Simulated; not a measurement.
# C₂H₃ (doublet): one geometry, many settings at distance C1–H3 = 2.509 Å

What do other methods and options give for C₂H₃ (doublet) at this geometry, and how long do they take?

Method: the settings change from run to run; program: unnamed code, Gaussian basis.

23 further runs of the same task are left out: 1 for a mislabelled method, 18 that didn't finish, 4 set aside as unsound or not needed.

## (1) The geometry

The geometry derives from a PBE0/def2-TZVP stationary point (not a proven minimum). One bond is set to the value named and the two fragments are kept rigid.

5 atoms, charge 0, spin multiplicity 2.

Atoms are counted from 1 here; the program's logs count them from 0.

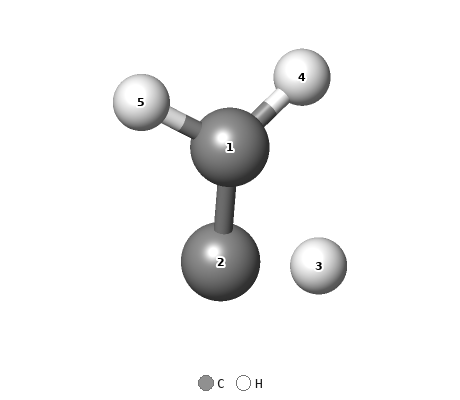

The structure; carbon grey, hydrogen white; atoms are numbered from 1 in the order of the file.

## (2) MP2 on ROHF/def2-mTZVP

File in.yaml:

```yaml
crystal:
  periodic: [false, false, false]
  atoms:
    - {symbol: C, position_ang: [-0.063483, 0.000000, 0.593876]}
    - {symbol: C, position_ang: [-0.077153, 0.000000, -0.833795]}
    - {symbol: H, position_ang: [2.445245, -0.000008, 0.630811]}
    - {symbol: H, position_ang: [-0.384704, 0.912927, 1.114042]}
    - {symbol: H, position_ang: [-0.384710, -0.912924, 1.114042]}
basis:
  gaussian: {orbitals: def2-mTZVP}
magnetization: {spin_polarized: false, initial_magnetization: 1}
correlation: {method: mp2, electrons: outside_noble_gas}
```

On the command line:

```console
> dft run in.yaml --threads 1 --pin off --events-out ev --progress --plain --max-ram 2393MiB
```

Standard output:

```text
Functional definition: HF
  name "HF"
  cite "Fock, Z. Phys. 61, 126 (1930) doi:10.1007/BF01340294"
  parent pbe
  exchange = exact_x
  correlation = 0
461 factors; integrals over basis functions are off by at most 9.9e-4 eV
mean field evaluation 1: about -2100.0346 eV, gradient 2.1e1 eV
mean field evaluation 2: about -2100.0393 eV, gradient 2.1e1 eV
mean field evaluation 4: about -2102.0562 eV, gradient 3.5e0 eV
mean field evaluation 8: about -2102.1357 eV, gradient 1.6e-1 eV
mean field evaluation 16: about -2099.1625 eV, gradient 3.1e-3 eV
mean field evaluation 32: about -2095.2410 eV, gradient 1.9e-1 eV
mean field -2102.13599608 eV, -77.2520729770 hartree, gradient 7.5e-6 eV, S^2 0.750000; 4 other end points of the search recorded, 0 dependent functions left out
mean field evaluation 64: about -2102.3748 eV, gradient 5.2e-1 eV
unrestricted determinant -2102.37722998 eV, -77.2609381593 hartree, S^2 1.3024
2 core orbitals not correlated: weight in the atoms' cores, before any rotation towards them, 1.000 or more for the frozen orbitals, at most 0.000 for the correlated occupied ones
reference -2102.13599608 eV, -77.2520729770 hartree; 6, 5 occupied and 39, 40 virtual orbitals, 461 factors
second order -6.56229978 eV of doubles, -0.00745845 eV of singles
Total energy: -2108.70575430 eV, -77.4935071385 hartree
```

Run time: 0.31 s. Hardware: 1 thread of AMD EPYC 9R45, shared host.

## (3) NEVPT2(3,3)/6-31G

Edit in.yaml of step 2 so:

```diff
@@ -9,4 +9,4 @@
 basis:
-  gaussian: {orbitals: def2-mTZVP}
+  gaussian: {orbitals: 6-31G}
 magnetization: {spin_polarized: false, initial_magnetization: 1}
-correlation: {method: mp2, electrons: outside_noble_gas}
+correlation: {method: sc_nevpt2, electrons: outside_noble_gas, active_space: {window: {electrons: 3, orbitals: 3}}}
```

Launched as before.

Standard output:

```text
Functional definition: HF
  name "HF"
  cite "Fock, Z. Phys. 61, 126 (1930) doi:10.1007/BF01340294"
  parent pbe
  exchange = exact_x
  correlation = 0
350 factors; integrals over basis functions are off by at most 2.4e-4 eV
mean field evaluation 1: about -2099.0835 eV, gradient 1.7e1 eV
mean field evaluation 2: about -2099.0854 eV, gradient 1.7e1 eV
mean field evaluation 4: about -2100.7255 eV, gradient 3.0e0 eV
mean field evaluation 8: about -2100.7766 eV, gradient 8.2e-4 eV
mean field evaluation 16: about -2093.6000 eV, gradient 4.2e0 eV
mean field evaluation 32: about -2100.7721 eV, gradient 9.5e-1 eV
mean field -2100.77658463 eV, -77.2021155276 hartree, gradient 1.3e-6 eV, S^2 0.750000; 5 other end points of the search recorded, 0 dependent functions left out
reference -2100.77658463 eV, -77.2021155276 hartree; 8, 7 occupied and 16, 17 virtual orbitals, 350 factors
state -2101.83779600 eV, -77.2411143262 hartree
state -2101.83779600 eV, -77.2411143262 hartree; corrected -2105.36892911 eV, -77.3708810746 hartree
state -2101.22779316 eV, -77.2186971351 hartree
state -2101.22779316 eV, -77.2186971351 hartree; corrected -2105.35914555 eV, -77.3705215355 hartree
state -2101.83779600 eV, -77.2411143262 hartree; corrected -2105.36892911 eV, -77.3708810746 hartree
Total energy: -2105.36892911 eV, -77.3708810746 hartree
```

Wall time 0.24 s (1 thread of AMD EPYC 9R45, shared host).

From the report: 9 determinants; active occupations 1.87, 1.00, 0.14.

## (4) BCCD(T) on ROHF/cc-pVDZ

Edit in.yaml of step 3 so:

```diff
@@ -9,4 +9,5 @@
 basis:
-  gaussian: {orbitals: 6-31G}
+  gaussian: {orbitals: cc-pVDZ, fitting: {mean_field: def2-universal-jkfit}}
 magnetization: {spin_polarized: false, initial_magnetization: 1}
-correlation: {method: sc_nevpt2, electrons: outside_noble_gas, active_space: {window: {electrons: 3, orbitals: 3}}}
+correlation: {method: bccd_t, electrons: valence}
+scf: {lower_state_search: off}
```

The command is unchanged.

Standard output:

```text
Functional definition: HF
  name "HF"
  cite "Fock, Z. Phys. 61, 126 (1930) doi:10.1007/BF01340294"
  parent pbe
  exchange = exact_x
  correlation = 0
these checks for a lower state are left out or cut short: stability, starts, cluster_reference, orbital_swaps, neighbouring_geometries, increment
204 factors; integrals over basis functions are off by at most 5.9e-1 eV
mean field evaluation 1: about -2099.9553 eV, gradient 1.8e1 eV
mean field evaluation 2: about -2101.4643 eV, gradient 9.3e0 eV
mean field evaluation 4: about -2101.8339 eV, gradient 8.0e-1 eV
mean field evaluation 8: about -2101.8391 eV, gradient 2.5e-6 eV
mean field -2101.83905018 eV, -77.2411604166 hartree, gradient 2.5e-6 eV, S^2 0.750000; 0 other end points of the search recorded, 0 dependent functions left out
2 core orbitals not correlated: weight in the atoms' cores, before any rotation towards them, 1.000 or more for the frozen orbitals, at most 0.000 for the correlated occupied ones
reference -2101.83905018 eV, -77.2411604166 hartree; 6, 5 occupied and 35, 36 virtual orbitals, 204 factors
second order -6.57690890 eV of doubles, -0.00713089 eV of singles
cycle   1  -7.07777266 eV  change   -4.9e-1 eV  update   8.3e-2
cycle   2  -7.35693543 eV  change   -2.8e-1 eV  update   3.2e-2
cycle   3  -7.43763242 eV  change   -8.1e-2 eV  update   1.8e-2
cycle   4  -7.43819593 eV  change   -5.6e-4 eV  update   6.0e-3
cycle   5  -7.43660532 eV  change    1.6e-3 eV  update   3.2e-3
cycle   6  -7.43722281 eV  change   -6.2e-4 eV  update   1.8e-3
cycle   7  -7.43714278 eV  change    8.0e-5 eV  update   1.1e-3
cycle   8  -7.43738355 eV  change   -2.4e-4 eV  update   6.3e-4
cycle   9  -7.43746654 eV  change   -8.3e-5 eV  update   2.7e-4
cycle  10  -7.43739017 eV  change    7.6e-5 eV  update   1.0e-4
cycle  11  -7.43742678 eV  change   -3.7e-5 eV  update   3.0e-5
cycle  12  -7.43740502 eV  change    2.2e-5 eV  update   1.2e-5
cycle  13  -7.43741157 eV  change   -6.6e-6 eV  update   5.4e-6
perturbative correction -0.33512027 eV, -0.0123154428 hartree
Total energy: -2109.61158203 eV, -77.5267956934 hartree
Checks for a lower state left out: stability, starts, cluster_reference, orbital_swaps, neighbouring_geometries, increment
```

Wall time 0.69 s (1 thread of AMD EPYC 9R45, shared host).

From the report: correlation -7.7725 eV; largest double amplitude 0.13.

## (5) HF/6-31G*

Edit in.yaml of step 4 so:

```diff
@@ -9,5 +9,5 @@
 basis:
-  gaussian: {orbitals: cc-pVDZ, fitting: {mean_field: def2-universal-jkfit}}
+  gaussian: {orbitals: "6-31G*"}
 magnetization: {spin_polarized: false, initial_magnetization: 1}
-correlation: {method: bccd_t, electrons: valence}
-scf: {lower_state_search: off}
+hamiltonian: {xc: hf}
+output: {orbitals: {seedname: orbitals}}
```

The command is unchanged.

Standard output:

```text
Functional definition: HF
  name "HF"
  cite "Fock, Z. Phys. 61, 126 (1930) doi:10.1007/BF01340294"
  parent pbe
  exchange = exact_x
  correlation = 0
386 factors; integrals over basis functions are off by at most 9.3e-4 eV
mean field evaluation 1: about -2099.7429 eV, gradient 1.8e1 eV
mean field evaluation 2: about -2099.7465 eV, gradient 1.8e1 eV
mean field evaluation 4: about -2101.4528 eV, gradient 3.2e0 eV
mean field evaluation 8: about -2101.5086 eV, gradient 9.9e-4 eV
mean field evaluation 16: about -2075.1838 eV, gradient 1.2e1 eV
mean field -2101.50860978 eV, -77.2290169556 hartree, gradient 1.7e-5 eV, S^2 0.750000; 0 other end points of the search recorded, 0 dependent functions left out
reference -2101.50860978 eV, -77.2290169556 hartree; 8, 7 occupied and 28, 29 virtual orbitals, 386 factors
Total energy: -2101.50860978 eV, -77.2290169556 hartree
```

Wall time 0.12 s (1 thread of AMD EPYC 9R45, shared host).

## (6) CASCI(1,2)/STO-3G

Edit in.yaml of step 5 so:

```diff
@@ -9,5 +9,4 @@
 basis:
-  gaussian: {orbitals: "6-31G*"}
+  gaussian: {orbitals: STO-3G}
 magnetization: {spin_polarized: false, initial_magnetization: 1}
-hamiltonian: {xc: hf}
-output: {orbitals: {seedname: orbitals}}
+correlation: {active_space: {window: {electrons: 1, orbitals: 2}, fixed_orbitals: true}}
```

Same command.

Standard output:

```text
Functional definition: HF
  name "HF"
  cite "Fock, Z. Phys. 61, 126 (1930) doi:10.1007/BF01340294"
  parent pbe
  exchange = exact_x
  correlation = 0
173 factors; integrals over basis functions are off by at most 4.9e-5 eV
mean field evaluation 1: about -2069.5263 eV, gradient 1.4e1 eV
mean field evaluation 2: about -2069.5615 eV, gradient 1.4e1 eV
mean field evaluation 4: about -2074.1440 eV, gradient 2.6e0 eV
mean field evaluation 8: about -2074.1922 eV, gradient 5.3e-2 eV
mean field evaluation 16: about -2074.1911 eV, gradient 2.8e-1 eV
mean field -2074.18885639 eV, -76.2250345367 hartree, gradient 1.0e-6 eV, S^2 0.750000; 1 other end points of the search recorded, 0 dependent functions left out
reference -2074.18885639 eV, -76.2250345367 hartree; 8, 7 occupied and 5, 6 virtual orbitals, 173 factors
state -2074.18885639 eV, -76.2250345367 hartree
Total energy: -2074.18885639 eV, -76.2250345367 hartree
```

It took 0.06 s on 1 thread of AMD EPYC 9R45, shared host.

From the report: 1 determinant; active occupations 1.00, 0.00. With so small a space the active step adds no correlation: the energy is the mean field's.

## (7) BCCD(T) on ROHF/cc-pVDZ

Edit in.yaml of step 6 so:

```diff
@@ -9,4 +9,4 @@
 basis:
-  gaussian: {orbitals: STO-3G}
+  gaussian: {orbitals: cc-pVDZ, fitting: {mean_field: def2-universal-jkfit}}
 magnetization: {spin_polarized: false, initial_magnetization: 1}
-correlation: {active_space: {window: {electrons: 1, orbitals: 2}, fixed_orbitals: true}}
+correlation: {method: bccd_t, electrons: outside_noble_gas, diis_vectors: 1}
```

The command is unchanged.

Standard output:

```text
Functional definition: HF
  name "HF"
  cite "Fock, Z. Phys. 61, 126 (1930) doi:10.1007/BF01340294"
  parent pbe
  exchange = exact_x
  correlation = 0
204 factors; integrals over basis functions are off by at most 5.9e-1 eV
mean field evaluation 1: about -2099.9553 eV, gradient 1.8e1 eV
mean field evaluation 2: about -2101.4643 eV, gradient 9.3e0 eV
mean field evaluation 4: about -2101.8339 eV, gradient 8.0e-1 eV
mean field evaluation 8: about -2099.9558 eV, gradient 1.8e1 eV
mean field evaluation 16: about -2098.7786 eV, gradient 1.8e-6 eV
mean field evaluation 32: about -2097.2316 eV, gradient 2.1e1 eV
mean field evaluation 64: about -2095.7429 eV, gradient 3.8e-4 eV
mean field evaluation 96: about -2092.2662 eV, gradient 1.4e1 eV
mean field -2101.83905018 eV, -77.2411604166 hartree, gradient 2.5e-6 eV, S^2 0.750000; 2 other end points of the search recorded, 0 dependent functions left out
mean field evaluation 128: about -2101.8480 eV, gradient 2.7e-1 eV
mean field evaluation 160: about -2101.9220 eV, gradient 1.5e-2 eV
mean field evaluation 192: about -2101.8633 eV, gradient 1.5e0 eV
mean field evaluation 224: about -2101.2208 eV, gradient 3.5e-3 eV
determinant -2101.83905018 eV, -77.2411604166 hartree, with singles and doubles -2109.29877732 eV, -77.5153003325 hartree
determinant -2098.77857556 eV, -77.1286900487 hartree, with singles and doubles -2107.24560064 eV, -77.4398474810 hartree
unrestricted determinant -2102.06750906 eV, -77.2495561254 hartree, S^2 1.3029
2 core orbitals not correlated: weight in the atoms' cores, before any rotation towards them, 1.000 or more for the frozen orbitals, at most 0.000 for the correlated occupied ones
reference -2101.83905018 eV, -77.2411604166 hartree; 6, 5 occupied and 35, 36 virtual orbitals, 204 factors
second order -6.57690890 eV of doubles, -0.00713089 eV of singles
cycle   1  -7.43513053 eV  change    2.5e-2 eV  update   6.8e-3
cycle   2  -7.43790604 eV  change   -2.8e-3 eV  update   2.3e-3
cycle   3  -7.43733685 eV  change    5.7e-4 eV  update   1.7e-3
cycle   4  -7.43718663 eV  change    1.5e-4 eV  update   1.4e-3
cycle   5  -7.43725655 eV  change   -7.0e-5 eV  update   1.1e-3
cycle   6  -7.43722340 eV  change    3.3e-5 eV  update   7.5e-4
cycle   7  -7.43732144 eV  change   -9.8e-5 eV  update   5.8e-4
cycle   8  -7.43730783 eV  change    1.4e-5 eV  update   4.8e-4
cycle   9  -7.43739319 eV  change   -8.5e-5 eV  update   4.0e-4
cycle  10  -7.43734518 eV  change    4.8e-5 eV  update   2.9e-4
cycle  11  -7.43739359 eV  change   -4.8e-5 eV  update   2.2e-4
cycle  12  -7.43737656 eV  change    1.7e-5 eV  update   1.8e-4
cycle  13  -7.43739928 eV  change   -2.3e-5 eV  update   1.5e-4
cycle  14  -7.43738305 eV  change    1.6e-5 eV  update   1.2e-4
cycle  15  -7.43740546 eV  change   -2.2e-5 eV  update   8.3e-5
cycle  16  -7.43739581 eV  change    9.7e-6 eV  update   6.6e-5
cycle  17  -7.43740290 eV  change   -7.1e-6 eV  update   5.4e-5
cycle  18  -7.43739844 eV  change    4.5e-6 eV  update   4.5e-5
cycle  19  -7.43740765 eV  change   -9.2e-6 eV  update   3.3e-5
cycle  20  -7.43740288 eV  change    4.8e-6 eV  update   2.5e-5
cycle  21  -7.43740583 eV  change   -2.9e-6 eV  update   2.0e-5
cycle  22  -7.43740474 eV  change    1.1e-6 eV  update   1.7e-5
cycle  23  -7.43740781 eV  change   -3.1e-6 eV  update   1.3e-5
perturbative correction -0.33512292 eV, -0.0123155403 hartree
Total energy: -2109.61158092 eV, -77.5267956527 hartree
```

Wall time 1.6 s (1 thread of AMD EPYC 9R45, shared host).

From the report: correlation -7.7725 eV; largest double amplitude 0.13.

[end of part 1 of 2]
